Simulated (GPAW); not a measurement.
# TaSe2 (R3m): the Se K absorption edge, part 3 of 3

Aim: the dependence of the Se K near-edge features of TaSe2 (R3m) on volume.

GPAW 26.7.0; X-ray absorption from dipole matrix elements to empty bands, plane-wave PAW LDA.

So far. Step 4 (Spectrum with XCH, Se atom 2): The energy difference (zero at 12670 eV) isn't read as a photon energy: for so heavy an absorber the terms left out (the hole's spin, the functional's error) amount to tens of eV or more. Step 6 (Spectrum with XCH, Se atom 2): Against the first run the r.m.s. difference is 3 %. The highest intensity below 24 eV stays at 3.0 eV.

### 8. Spectrum with XCH, Se atom 2

Shorter bonds are expected to push antibonding states and scattering resonances up, and longer ones down; the cell is scaled to test that.

Changed against the first core-hole run: volume scale from 1 to 1.06.

The input, xas.py:

```python
import numpy as np
from ase import Atoms
from ase.parallel import parprint, paropen
from gpaw import GPAW, PW, FermiDirac, Mixer, MixerDif, setup_paths
from gpaw.test import gen
setup_paths.insert(0, '.')
gen('Se', name='fch1s', xcname='LDA', corehole=(1, 0, 1), write_xml=True)
from gpaw.mpi import world
world.barrier()

atoms = Atoms('Ta3Se6',
    cell=[[0, 6.13128679, 0],
     [5.30985012, 3.0656434, 0],
     [-1.76995004, -1.02188113, -6.87144393]],
    scaled_positions=[[0, 0.00006207, 0.00018621],
     [0.33333333, 0.3333954, 0.00018621],
     [0.66666667, 0.66672874, 0.00018621],
     [0, 0.41582894, 0.24748682],
     [0.33333333, 0.74916227, 0.24748682],
     [0.66666667, 0.08249561, 0.24748682],
     [0, 0.25110899, 0.75332697],
     [0.33333333, 0.58444232, 0.75332697],
     [0.66666667, 0.91777566, 0.75332697]],
    pbc=True)
atoms.calc = calc = GPAW(legacy_gpaw=True, mode=PW(430), xc='LDA', setups={3: 'fch1s'},
    kpts={'size': (3, 3, 3), 'gamma': True}, occupations=FermiDirac(0.1),
    charge=-1, mixer=Mixer(0.1, 5, 50), maxiter=150,
    convergence={'density': 0.0001}, txt='scf.txt')
energy = atoms.get_potential_energy() + calc.get_reference_energy()
ef = calc.get_fermi_level()
out = dict(energy=energy, fermi=ef, forces=atoms.get_forces().tolist())
parprint(f'all-electron energy {energy:.4f} eV, Fermi level {ef:.4f} eV')
ev = np.array([[calc.get_eigenvalues(k, s) for k in range(len(calc.get_ibz_k_points()))] for s in range(calc.get_number_of_spins())])
out['homo'], out['lumo'], out['counts'] = ev[ev < ef].max(), ev[ev > ef].min(), sorted(set((ev < ef).sum((0, 2)).tolist()))
out['filled'] = (ev[:, 0] < ef).sum(1).tolist()

from ase.units import Ha
from gpaw.xas import dipole_matrix_elements
nb = int(calc.get_number_of_electrons() / 2) + 151
top, nb = nb, nb + 8 + nb // 12
nscf = calc.fixed_density(kpts={'size': (4, 4, 3), 'gamma': True}, nbands=nb,
    convergence={'bands': top, 'eigenstates': 1e-5}, maxiter=60, txt='nscf.txt')
cell = atoms.cell.array
ops = [cell.T @ U.T @ np.linalg.inv(cell.T) for U in nscf.wfs.kd.symmetry.op_scc]
E = np.arange(-6, 34, 0.1)
fwhm = np.interp(E, [4, 25], [2.33, 3.5])
Y, X, zero, highest = 0, 0, 1e9, 1e9
for spin in range(nscf.get_number_of_spins()):
    wfs = nscf.wfs
    A = dipole_matrix_elements(wfs.setups[3])
    eps = np.zeros((wfs.kd.nibzkpts, nb))
    d = np.zeros((3, A.shape[1], wfs.kd.nibzkpts, nb), complex)
    for kpt in wfs.kpt_u:
        if kpt.s == spin and 3 in kpt.P_ani:
            eps[kpt.k] = kpt.eps_n * Ha
            d[:, :, kpt.k] = (kpt.weight * wfs.nspins / 2) ** 0.5 * np.inner(A, kpt.P_ani[3])
    world.sum(eps)
    world.sum(d)
    T = np.einsum('amkn,bmkn->abkn', d, d.conj()).real
    T = sum(np.einsum('ai,ijkn,bj->abkn', R, T, R) for R in ops) / len(ops)
    empty = eps > ef
    zero, highest = min(zero, eps[empty].min()), min(highest, eps[:, top - 1].min())
    lines = [(eps, T, empty)] if spin == 0 else lines + [(eps, T, empty)]
for eps, T, empty in lines:
    f = np.einsum('aakn->akn', T).reshape(3, -1)
    x = eps.ravel() - zero
    w = np.interp(x, E, fwhm) / 2.35482
    g = np.exp(-0.5 * ((E[:, None] - x) / w) ** 2) / (w * (2 * np.pi) ** 0.5)
    Y = Y + (f * empty.ravel()) @ g.T
    X = X + (f * ~empty.ravel()) @ g.T
out.update(E=E.round(2).tolist(), xas=Y.tolist(), xes=X.tolist(), zero=zero, valid=highest - zero, nk=len(eps), nb=nb)
for i in range(0, len(E), 10):
    parprint(f'{E[i]:7.2f}', *(f'{v:10.3e}' for v in Y[:, i]))
import json
with paropen('out.json', 'w') as f:
    json.dump(out, f)
```

The run is started by

```bash
$ OMP_NUM_THREADS=1 mpirun -n 2 gpaw python xas.py
```

Numbers of over 12 decimals in the logs are rounded to 6 here.

The program printed:

```text
Input parameters:
  charge: -1
  convergence: {density: 0.0001}
  kpts: {gamma: True,
         size: (3, 3, 3)}
  maxiter: 150
  mixer: {backend: pulay,
          beta: 0.1,
          method: separate,
          nmaxold: 5,
          weight: 50}
  mode: {ecut: 430.0,
         name: pw}
  occupations: {fixmagmom: False,
                name: fermi-dirac,
                width: 0.1}
  setups: {3: fch1s}

Initialize ...

[...]
*p    :     0.350513
*d    :     0.000000
--------------------------------

Diagonalizing with gridspacing h=0.050

state   all-electron     PAW
-------------------------------
4s:      -1.105925    -1.106630
4p:      -0.649487    -0.650084
*d:                   -0.134651
*f:                   -0.017877
-------------------------------
all-electron energy -1655264.1054 eV, Fermi level 5.7687 eV
[...]
32.00  8.982e-08  8.982e-08  9.489e-08
  33.00  9.506e-08  9.525e-08  9.420e-08
[key lines of the parts left out:]
Converged after 18 iterations.
Dipole moment: (0.027035, 0.015609, 0.458241) |e|*Ang
Free energy:    -75.388613
Fermi level: 5.76872
```

The job ended after 6.8 min (2 MPI ranks of Arm Neoverse V1, shared host; peak memory 0.57 GiB; 14 min of CPU time).

```tsv
E (eV)	first run	this run
-2.0	0.01	0.01
-1.0	0.03	0.03
0.0	0.12	0.15
1.0	0.47	0.60
2.0	1.26	1.44
3.0	1.69	1.71
4.0	1.35	1.26
5.0	0.89	0.82
6.0	0.71	0.71
7.0	0.81	0.84
8.0	1.02	1.05
9.0	1.15	1.19
10.0	1.24	1.30
11.0	1.34	1.37
12.0	1.33	1.29
13.0	1.19	1.08
14.0	0.98	0.87
15.0	0.83	0.75
16.0	0.76	0.73
17.0	0.77	0.76
18.0	0.80	0.79
19.0	0.82	0.81
20.0	0.82	0.83
21.0	0.83	0.87
22.0	0.86	0.92
23.0	0.90	0.97
24.0	0.95	1.00
25.0	0.98	1.00
26.0	0.98	0.97
27.0	0.96	0.94
28.0	0.94	0.93
29.0	0.92	0.94
30.0	0.92	0.97
31.0	0.93	1.00
32.0	0.96	1.05
```

Against the first run the r.m.s. difference is 6 %. The highest intensity below 24 eV goes from 3.0 eV (1.69) to 2.8 eV (1.74).

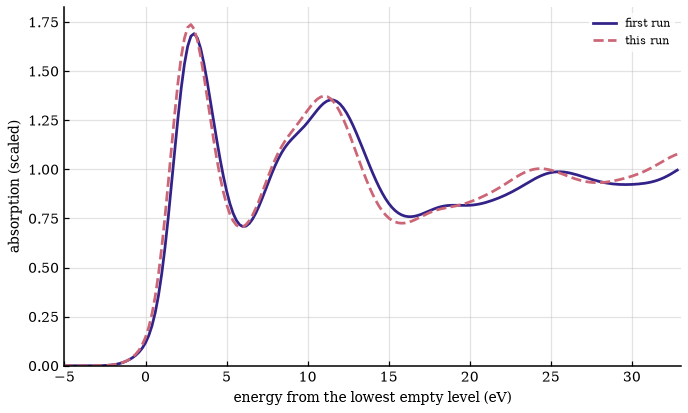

The effect of the change (volume scale from 1 to 1.06).

The photon energy of the zero moves by +0.01 eV.

### 9. Supercell without a hole, the energy reference

The cell changes for the next run, so it gets a reference energy of its own.

The cell differs from the one that the last finished run ended in (a 6.131 → 6.189 Å, b 6.131 → 6.189 Å, c 7.169 → 7.236 Å).

The input, scf.py:

```python
import numpy as np
from ase import Atoms
from ase.parallel import parprint, paropen
from gpaw import GPAW, PW, FermiDirac, Mixer, MixerDif, setup_paths
from gpaw.test import gen
setup_paths.insert(0, '.')
gen('Se', name='nch1s', xcname='LDA', corehole=(1, 0, 0), write_xml=True)
from gpaw.mpi import world
world.barrier()

atoms = Atoms('Ta3Se6',
    cell=[[0, 6.18859186, 0],
     [5.35947777, 3.09429593, 0],
     [-1.78649259, -1.03143198, -6.93566676]],
    scaled_positions=[[0, 0.00006207, 0.00018621],
     [0.33333333, 0.3333954, 0.00018621],
     [0.66666667, 0.66672874, 0.00018621],
     [0, 0.41582894, 0.24748682],
     [0.33333333, 0.74916227, 0.24748682],
     [0.66666667, 0.08249561, 0.24748682],
     [0, 0.25110899, 0.75332697],
     [0.33333333, 0.58444232, 0.75332697],
     [0.66666667, 0.91777566, 0.75332697]],
    pbc=True)
atoms.calc = calc = GPAW(legacy_gpaw=True, mode=PW(430), xc='LDA', setups={3: 'nch1s'},
    kpts={'size': (3, 3, 3), 'gamma': True}, occupations=FermiDirac(0.1),
    charge=0, mixer=Mixer(0.1, 5, 50), maxiter=150,
    convergence={'density': 0.0001}, txt='scf.txt')
energy = atoms.get_potential_energy() + calc.get_reference_energy()
ef = calc.get_fermi_level()
out = dict(energy=energy, fermi=ef, forces=atoms.get_forces().tolist())
parprint(f'all-electron energy {energy:.4f} eV, Fermi level {ef:.4f} eV')
ev = np.array([[calc.get_eigenvalues(k, s) for k in range(len(calc.get_ibz_k_points()))] for s in range(calc.get_number_of_spins())])
out['homo'], out['lumo'], out['counts'] = ev[ev < ef].max(), ev[ev > ef].min(), sorted(set((ev < ef).sum((0, 2)).tolist()))
out['filled'] = (ev[:, 0] < ef).sum(1).tolist()
import json
with paropen('out.json', 'w') as f:
    json.dump(out, f)
```

The run is started by

```bash
$ OMP_NUM_THREADS=1 mpirun -n 2 gpaw python scf.py
```

The program printed:

```text
Input parameters:
  convergence: {density: 0.0001}
  kpts: {gamma: True,
         size: (3, 3, 3)}
  maxiter: 150
  mixer: {backend: pulay,
          beta: 0.1,
          method: separate,
          nmaxold: 5,
          weight: 50}
  mode: {ecut: 430.0,
         name: pw}
  occupations: {fixmagmom: False,
                name: fermi-dirac,
                width: 0.1}
  setups: {3: nch1s}

Initialize ...

[...]
4s(2) :    -0.642093     1.095786
*s    :     0.357907
4p(4) :    -0.244602     1.027373
*p    :     0.755398
*d    :     0.000000
--------------------------------

Diagonalizing with gridspacing h=0.050

state   all-electron     PAW
-------------------------------
4s:      -0.642093    -0.642657
4p:      -0.244602    -0.244988
*d:                    0.040490
*f:                    0.073581
-------------------------------
all-electron energy -1667933.9362 eV, Fermi level 5.2803 eV
[key lines of the parts left out:]
Converged after 17 iterations.
Dipole moment: (0.054684, 0.031573, 0.158209) |e|*Ang
Free energy:    -64.058233
Fermi level: 5.28027
```

Wall time 47 s (2 MPI ranks); peak memory 0.27 GiB; 94 s of CPU time.

Reference energy: -1667933.936 eV with the cores included.

### 10. Spectrum with XCH, Se atom 2

Shorter bonds are expected to push antibonding states and scattering resonances up, and longer ones down; the cell is scaled to test that.

Changed against the first core-hole run: volume scale from 1 to 1.09.

xas.py: that of step 8 with these lines changed.

```diff
@@ -11,5 +11,5 @@
 atoms = Atoms('Ta3Se6',
-    cell=[[0, 6.13128679, 0],
-     [5.30985012, 3.0656434, 0],
-     [-1.76995004, -1.02188113, -6.87144393]],
+    cell=[[0, 6.18859186, 0],
+     [5.35947777, 3.09429593, 0],
+     [-1.78649259, -1.03143198, -6.93566676]],
     scaled_positions=[[0, 0.00006207, 0.00018621],
@@ -38,3 +38,3 @@
 from gpaw.xas import dipole_matrix_elements
-nb = int(calc.get_number_of_electrons() / 2) + 151
+nb = int(calc.get_number_of_electrons() / 2) + 154
 top, nb = nb, nb + 8 + nb // 12
```

The run is started by

```bash
$ OMP_NUM_THREADS=1 mpirun -n 2 gpaw python xas.py
```

The program printed:

```text
Input parameters:
  charge: -1
  convergence: {density: 0.0001}
  kpts: {gamma: True,
         size: (3, 3, 3)}
  maxiter: 150
  mixer: {backend: pulay,
          beta: 0.1,
          method: separate,
          nmaxold: 5,
          weight: 50}
  mode: {ecut: 430.0,
         name: pw}
  occupations: {fixmagmom: False,
                name: fermi-dirac,
                width: 0.1}
  setups: {3: fch1s}

Initialize ...

[...]
*p    :     0.350513
*d    :     0.000000
--------------------------------

Diagonalizing with gridspacing h=0.050

state   all-electron     PAW
-------------------------------
4s:      -1.105925    -1.106630
4p:      -0.649487    -0.650084
*d:                   -0.134651
*f:                   -0.017877
-------------------------------
all-electron energy -1655263.6635 eV, Fermi level 5.4809 eV
[...]
32.00  9.407e-08  9.416e-08  9.454e-08
  33.00  9.699e-08  9.723e-08  9.354e-08
[key lines of the parts left out:]
Converged after 19 iterations.
Dipole moment: (0.028288, 0.016332, 0.470719) |e|*Ang
Free energy:    -74.949601
Fermi level: 5.48086
```

Elapsed: 7.2 min, on 2 MPI ranks; peak memory 0.58 GiB.

```tsv
E (eV)	first run	this run
-2.0	0.01	0.01
-1.0	0.03	0.03
0.0	0.12	0.16
1.0	0.47	0.67
2.0	1.26	1.52
3.0	1.69	1.71
4.0	1.35	1.21
5.0	0.89	0.80
6.0	0.71	0.71
7.0	0.81	0.85
8.0	1.02	1.07
9.0	1.15	1.21
10.0	1.24	1.33
11.0	1.34	1.38
12.0	1.33	1.26
13.0	1.19	1.03
14.0	0.98	0.82
15.0	0.83	0.72
16.0	0.76	0.72
17.0	0.77	0.76
18.0	0.80	0.79
19.0	0.82	0.82
20.0	0.82	0.85
21.0	0.83	0.89
22.0	0.86	0.95
23.0	0.90	1.00
24.0	0.95	1.01
25.0	0.98	0.99
26.0	0.98	0.96
27.0	0.96	0.94
28.0	0.94	0.94
29.0	0.92	0.97
30.0	0.92	1.00
31.0	0.93	1.04
32.0	0.96	1.08
```

Against the first run the r.m.s. difference is 9 %. The highest intensity below 24 eV goes from 3.0 eV (1.69) to 2.6 eV (1.76).

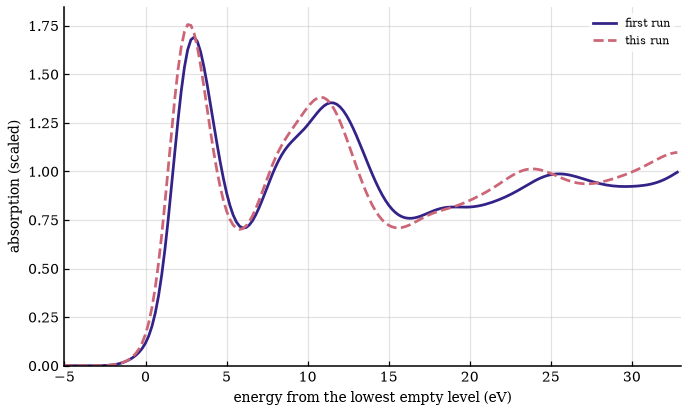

The effect of the change (volume scale from 1 to 1.09).

The photon energy of the zero moves by +0.01 eV.

### 11. The volumes side by side

```tsv
volume	nearest distance (Å)	shift of the zero (eV)	maximum 1 (eV above own zero)	maximum 2 (eV above own zero)	maximum 3 (eV above own zero)
0.97	2.580	-0.00	3.0	11.8	26.2
1	2.607	+0.00	3.0	11.4	25.4
1.06	2.658	+0.01	2.8	11.0	24.4
1.09	2.683	+0.01	2.6	10.8	23.8
```

The curves, each shifted by its zero's change so that they share one photon-energy axis, counted from the zero at V × 1:

```tsv
E (eV)	V × 0.97	V × 1	V × 1.06	V × 1.09
-2.0	0.01	0.01	0.01	0.00
-1.0	0.03	0.03	0.03	0.03
0.0	0.11	0.12	0.14	0.16
1.0	0.41	0.47	0.60	0.67
2.0	1.17	1.26	1.44	1.52
3.0	1.67	1.69	1.71	1.71
4.0	1.39	1.35	1.26	1.21
5.0	0.93	0.89	0.82	0.80
6.0	0.71	0.71	0.71	0.71
7.0	0.80	0.81	0.84	0.85
8.0	1.00	1.02	1.05	1.07
9.0	1.14	1.15	1.19	1.21
10.0	1.21	1.24	1.30	1.33
11.0	1.31	1.34	1.37	1.38
12.0	1.34	1.33	1.29	1.26
13.0	1.23	1.19	1.09	1.03
14.0	1.04	0.98	0.88	0.83
15.0	0.87	0.83	0.75	0.72
16.0	0.79	0.76	0.73	0.72
17.0	0.78	0.77	0.76	0.76
18.0	0.81	0.80	0.79	0.79
19.0	0.83	0.82	0.81	0.82
20.0	0.82	0.82	0.83	0.85
21.0	0.82	0.83	0.87	0.89
22.0	0.84	0.86	0.92	0.95
23.0	0.87	0.90	0.97	1.00
24.0	0.92	0.95	1.00	1.01
25.0	0.96	0.98	1.00	0.99
26.0	0.98	0.98	0.97	0.96
27.0	0.97	0.96	0.94	0.94
28.0	0.95	0.94	0.93	0.94
29.0	0.93	0.92	0.94	0.97
30.0	0.92	0.92	0.97	1.00
31.0	0.91	0.93	1.00	1.04
32.0	0.92	0.96	1.04	1.08
```

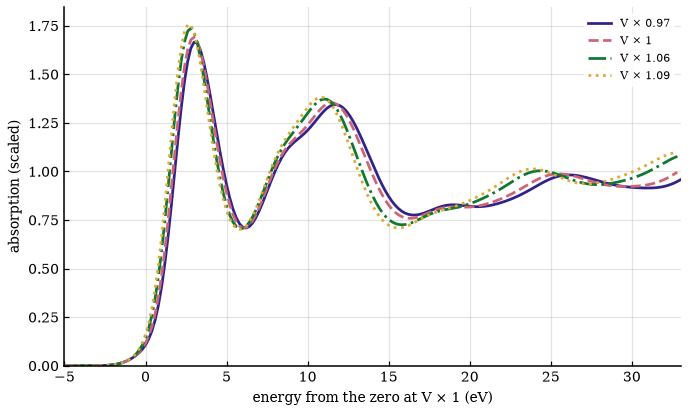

The edge at each volume, on one photon-energy scale.

### 12. Summary of results

```json
{
  "absorber and edge": "Se K, atom 2 of the ground-state input (counted from 1)",
  "surroundings": "3 Ta at 2.61 Å (pyramidal, site symmetry 3m)",
  "highest intensity below 24 eV": "3.0 eV above the zero, height 1.69"
}
```

**Reading.** From V × 0.97 to V × 1.09 the nearest distance grows by 0.102 Å and the zero moves by +0.01 eV. Above their own zero, the maxima move from 3.0 to 2.6 eV, from 11.8 to 10.8 eV and from 26.2 to 23.8 eV. The one highest in energy moves most, in the direction that the rule ΔE·R² ≈ constant for scattering resonances gives. The Se K edge of atom 2, with 3 Ta at 2.61 Å (pyramidal, site symmetry 3m), has its highest intensity of the first 24 eV at 3.0 eV above the zero, 1.7 times the mean level of the first 20 eV (Gaussian full width 2.33 eV up to 4 eV, rising linearly to 3.5 eV at 25 eV). At the Se K edge of atom 2 polarisation matters most near 2.2 eV, where the curves differ by 0.7 on this scale. The script folds with a Gaussian, whereas the core hole's own line is a Lorentzian, so the onset is too steep and the first peak too high. The primitive cell holds an odd number of electrons, so a spin-paired run has to come out metallic; that is right for a metal, but some such compounds are magnetic or distorted insulators. The crystal has 2 inequivalent Se sites and not all are shown here, while a measurement adds them all. The holes are only 6.0 Å apart, so the shape is probably not converged with cell size; no larger cell was run here. The structure is a computed Materials Project entry and may be a hypothetical form.

[Banner, clock and machine lines of the logs are left out without a mark of their own.]

[Logs are printed without paths, hosts, clocks, repeated set-up lines and the standing remarks that a program may print on its own settings, such as how far it seeks lower states.]

[Hosts, paths, dates, database ids (printed as entryN), source tags and the programs' standing remarks are cut or masked in the printed files.]

[Lists of maxima count a maximum above −3 eV only where it reaches 4 % of the highest in the window and stands out from its surroundings by 2 % of it (1.5 % where it reaches 55 %); shoulders and weaker maxima are passed over, and of the rest the first, up to two pre-edge ones and the few strongest are named.]
